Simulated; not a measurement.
# SiTe2 (P-3m1): equation of state with a fit

Where is the equilibrium volume of SiTe2 (P-3m1), and how stiff is it? A script is to give an equation of state with a fit; the system is SiTe2 (P-3m1).

All numbers are computed with an electronic-structure code, driven from Python. Level of theory: DFT r2SCAN, plane waves, PAW.

## Step 1: Starting point

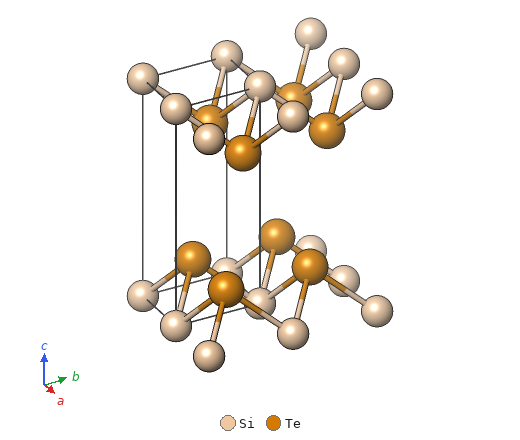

The structure that the script starts from, seen slightly off an axis (silicon light orange, tellurium orange). 2×2×1 cells are drawn. Atoms on cell faces are repeated.

The script holds or builds the structure itself.

## Step 2: Script

Contents of eos.py:

```python
"""Equation of state of SiTe2."""

import dft
from ase.eos import EquationOfState
from ase.units import GPa
import numpy as np

SETTINGS = {
    "xc": "r2scan",
    "smearing": "Fixed",
    "cutoff": 600,
    "kgrid": (5, 5, 3),
}

VECTORS = np.array([
    [3.80047037, 0.0, 0.0],
    [-1.90023519, 3.29130389, 0.0],
    [0.0, 0.0, 7.0790864],
])
SITES = [
    ("Si", (0.0, 0.0, 0.0)),
    ("Te", (1 / 3, 2 / 3, 0.7734084)),
    ("Te", (2 / 3, 1 / 3, 0.2265916)),
]


def crystal_on(cell):
    crystal = dft.Crystal(lattice=dft.Lattice.of(cell))
    for symbol, position in SITES:
        crystal = crystal.atom(symbol, position)
    return crystal

# uniform scaling of the cell
volumes, energies, pressures = [], [], []
for scale in np.linspace(0.9, 1.1, 9):
    cell = VECTORS * scale ** (1 / 3)
    setup = (
        crystal_on(cell).calculation()
        .functional(SETTINGS["xc"])
        .pseudopotentials("paw")
        .occupations(SETTINGS["smearing"])
        .basis(SETTINGS["cutoff"])
        .kpoints(*SETTINGS["kgrid"])
        .stress()
    )
    data = setup.run(threads=1, pin="off").report
    volumes.append(abs(np.linalg.det(cell)) / len(SITES))
    energies.append(data["free_energy_ev"] / len(SITES))
    pressures.append(np.trace(data["stress_gpa"]) / 3)
    print(f"V = {volumes[-1]:8.4f} A^3/atom  F = {energies[-1]:.5f} eV/atom  P = {pressures[-1]:8.3f} GPa")

eos = EquationOfState(volumes, energies, eos="murnaghan")
v0, e0, bulk = eos.fit()
print(f"V0 = {v0:.4f} A^3/atom, E0 = {e0:.5f} eV/atom, B = {bulk / GPa:.1f} GPa")
eos.plot("eos.png")
```

## Step 3: The calls as engine input

The package turns the script's settings into the engine's input (first run):

```yaml
crystal:
  lattice:
    - [3.66931379874323, 0.0, 0.0]
    - [-1.834656904199062, 3.177718967306215, 0.0]
    - [0.0, 0.0, 6.834782771906082]
  atoms:
    - { symbol: Si, position: [0.0, 0.0, 0.0] }
    - { symbol: Te, position: [0.3333333333333333, 0.6666666666666666, 0.7734084] }
    - { symbol: Te, position: [0.6666666666666666, 0.3333333333333333, 0.2265916] }
basis:
  ecutwfc: 600.0
kpoints:
  mp_grid:
    grid: [5, 5, 3]
hamiltonian:
  xc: r2scan
  pseudopotentials:
    kind: paw
scf:
  occupations:
    method: fixed
output:
  stress: true
```

## Step 4: The run

Run with:

```bash
> python eos.py
```

The log of the run:

```text
RunWarning: iter 1: σ=0 fill of 18 bands saw a band overlap (occupied 9.3247 eV > unoccupied 8.8400 eV) — on an unconverged iterate often a transient of an unconverged empty band; one that stands at the close is told there (band_overlap_at_count); if the run [...]
RunWarning: the bands overlap at the fill by count (18 filled at each k-point of a channel): the highest filled level, 9.340313 eV at k-index 2, stands 0.4920 eV over the lowest empty one, 8.848285 eV at k-index 7, so that a fill of the lowest levels lies [...]
V =  26.5646 A^3/atom  F = -4876.07928 eV/atom  P =    7.999 GPa
V =  27.3025 A^3/atom  F = -4876.11062 eV/atom  P =    5.666 GPa
V =  28.0404 A^3/atom  F = -4876.13193 eV/atom  P =    3.634 GPa
V =  28.7784 A^3/atom  F = -4876.14450 eV/atom  P =    1.865 GPa
V =  29.5163 A^3/atom  F = -4876.14946 eV/atom  P =    0.325 GPa
V =  30.2542 A^3/atom  F = -4876.14779 eV/atom  P =   -1.016 GPa
V =  30.9921 A^3/atom  F = -4876.14037 eV/atom  P =   -2.182 GPa
V =  31.7300 A^3/atom  F = -4876.12793 eV/atom  P =   -3.195 GPa
V =  32.4679 A^3/atom  F = -4876.11114 eV/atom  P =   -4.074 GPa
V0 = 29.6877 A^3/atom, E0 = -4876.14960 eV/atom, B = 55.7 GPa
```

(Warnings from the package without file and line, shortened, repeats left out.)

Wall time 40 s (1 thread of Intel Xeon Platinum 8375C at 2.90GHz (Ice Lake), shared host); peak memory 0.73 GiB.

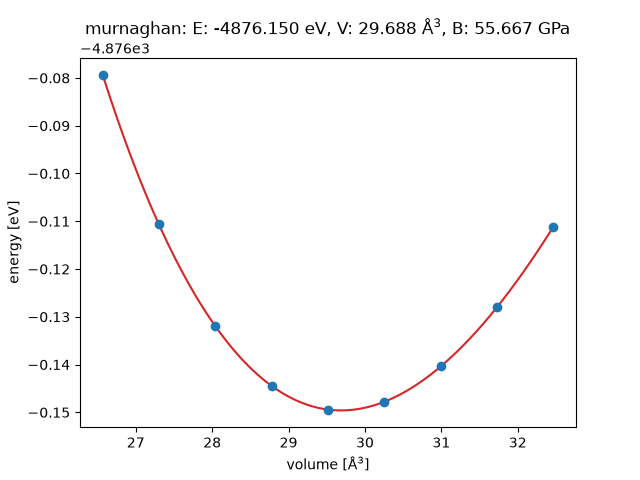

The script's own figure, eos.png.

## Step 5: What changed from run to run

The engine's inputs for some of the other runs:

Run 2, against run 1:

```diff
@@ -3,3 +3,3 @@
-    - [3.66931379874323, 0.0, 0.0]
-    - [-1.834656904199062, 3.177718967306215, 0.0]
-    - [0.0, 0.0, 6.834782771906082]
+    - [3.702979108583143, 0.0, 0.0]
+    - [-1.8514895591633094, 3.2068739808826425, 0.0]
+    - [0.0, 0.0, 6.897490703777029]
```

Run 4, against run 1:

```diff
@@ -3,3 +3,3 @@
-    - [3.66931379874323, 0.0, 0.0]
-    - [-1.834656904199062, 3.177718967306215, 0.0]
-    - [0.0, 0.0, 6.834782771906082]
+    - [3.7685321342175113, 0.0, 0.0]
+    - [-1.884266072066737, 3.263644566432996, 0.0]
+    - [0.0, 0.0, 7.019595466363854]
```

Run 9, against run 1:

```diff
@@ -3,3 +3,3 @@
-    - [3.66931379874323, 0.0, 0.0]
-    - [-1.834656904199062, 3.177718967306215, 0.0]
-    - [0.0, 0.0, 6.834782771906082]
+    - [3.9231499923321027, 0.0, 0.0]
+    - [-1.961575001327452, 3.3975475595711906, 0.0]
+    - [0.0, 0.0, 7.307600126317599]
```

## Step 6: The runs side by side

One row for each of the 9 runs:

```
run  volume (Å³/atom)  energy from run 5 (meV/atom)  pressure (GPa)  SCF cycles  CPU time (s)
  1            26.565                         70.18            8.00           7             4
  2            27.303                         38.83            5.67           7           3.9
  3            28.040                         17.53            3.63           7             4
  4            28.778                          4.96            1.86           7           4.2
  5            29.516                          0.00            0.32           6           4.1
  6            30.254                          1.66           -1.02           6           4.2
  7            30.992                          9.09           -2.18           6           4.2
  8            31.730                         21.53           -3.20           6           4.2
  9            32.468                         38.32           -4.07           6           4.5
```

## Step 7: Summary of results

| quantity | value |
| --- | --- |
| runs compared | 9 |
| range of energy | 70.18 meV/atom |
| lowest point, volume (Å³/atom) | 29.516 |

What this shows: Runs 1, 2, 3, 4, 5, 6, 7, 8 and more: each has settings that are off on purpose, so what rests on them isn't a property of the system. A third-order Birch-Murnaghan fit through the 9 points (the script's own form may differ a little) has its minimum at 29.69 Å³ an atom, 0.6 % above the typed cell, with a bulk modulus of 56 GPa and dB/dP = 4.6. From that minimum the energy rises by 70.3 meV an atom on the compressed side and 38.5 meV on the expanded side. The input holds a mistake (fixed occupations, though the bands overlap at this level of theory), so what it prints is no property of SiTe2. Shape and fractional positions are held along the curve, so the bulk modulus is an upper value where they are free to relax. This cell is a computed structure, which may not be the phase found in nature.
